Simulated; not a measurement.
# Magnetic order in a calculation of MnWO₄

MnWO₄, monoclinic, space group P2/c (No. 13). Collinear spins, PBEsol+U. Red arrows stand for moments up, blue ones for moments down; the arrows' direction in space is only a way to draw them. Other atoms are drawn small. Thin lines mark a cell that repeats in the calculation.

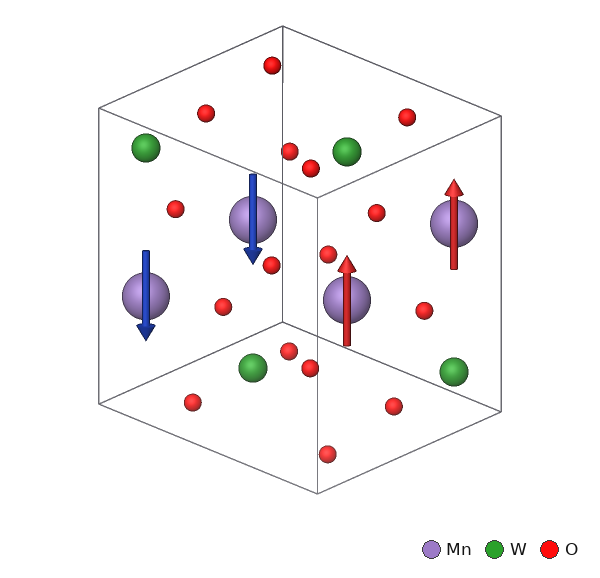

The Mn atoms carry 4.12 μB each, as the program attributes them to the atoms. Counted once each, as many moments point up as down, so the order is antiferromagnetic. Seen from any one Mn atom, of the 2 Mn at 3.29 Å, 1 is parallel and 1 antiparallel; of the 2 Mn at 4.38 Å, 1 is parallel and 1 antiparallel; both Mn at 4.82 Å are antiparallel. One run doesn't tell whether another order has a lower energy.

Cost of the run (SCF, PBEsol+U, spin-polarised, MnWO4, 24 atoms, k-mesh 3×6×6, cutoff 420 eV): 35 s of wall time on 8 threads of Arm Neoverse V2, shared host.
